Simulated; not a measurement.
# Counting the atoms in a cell of Mo₃Si

Mo₃Si, cubic, space group Pm3̄n (No. 223), with a = 4.834 Å. Cell and atoms were relaxed with LDA.

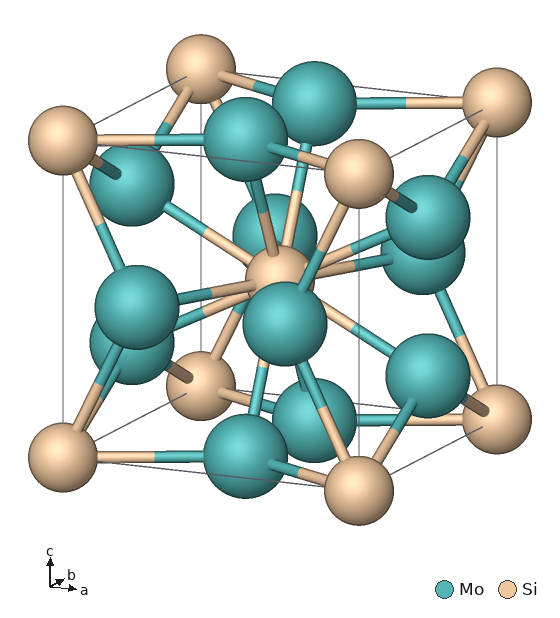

An atom on a face belongs half to this cell, one on an edge a quarter and one at a corner an eighth, since the neighbouring cells share it. That gives:

```
element        place  drawn  share of each  atoms
     Mo    on a face     12            1/2      6
     Si  at a corner      8            1/8      1
     Si       inside      1              1      1
```

So the cell holds 6 Mo and 2 Si, which is two formula units of Mo₃Si.

Its volume is 112.94 Å³ and the atoms in it weigh 631.87 u, so the density is 631.87 × 1.6605 / 112.94 = 9.29 g/cm³.

Run time: 5.3 s on 8 threads of Arm Neoverse V2, shared host (cell relaxation, LDA, SiMo3, 8 atoms, k-mesh 6×6×6, cutoff 420 eV).
